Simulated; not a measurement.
# How the atoms sit in Zr₃N₄

Zr₃N₄ in the orthorhombic space group Pnma; a = 9.837 Å, b = 3.288 Å and c = 10.842 Å. The picture shows the structure after relaxing cell and atoms with PBE.

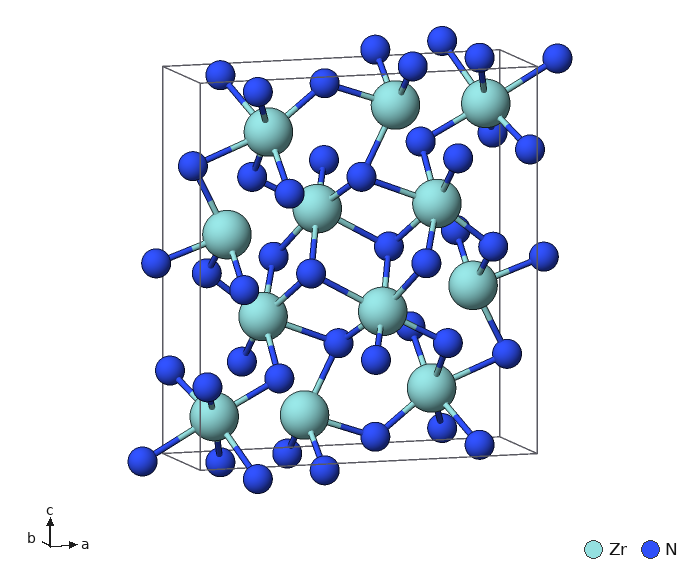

Thin lines mark the conventional cell. Atoms beyond the cell are drawn where they complete the neighbours of those inside.

Of the 12 Zr atoms in the cell, 4 have six N neighbours, one at 2.09 Å and five at 2.22–2.36 Å. 4 have four N neighbours, 2.11–2.20 Å away. The other 4 have six N neighbours, three at 2.11–2.14 Å and three at 2.37–2.39 Å, at the corners of a distorted octahedron. Taken together, the bonds run through the whole crystal in three dimensions.

The conventional cell holds 4 formula units in 350.7 Å³, which makes a density of 6.24 g/cm³. The structure is taken as given: this run doesn't tell whether it is the form that the compound takes at room conditions.

Measured cost: 1.9 min on 4 threads of Arm Neoverse V2, shared host (cell relaxation, PBE, Zr3N4, 28 atoms, k-mesh 3×8×3, cutoff 420 eV).
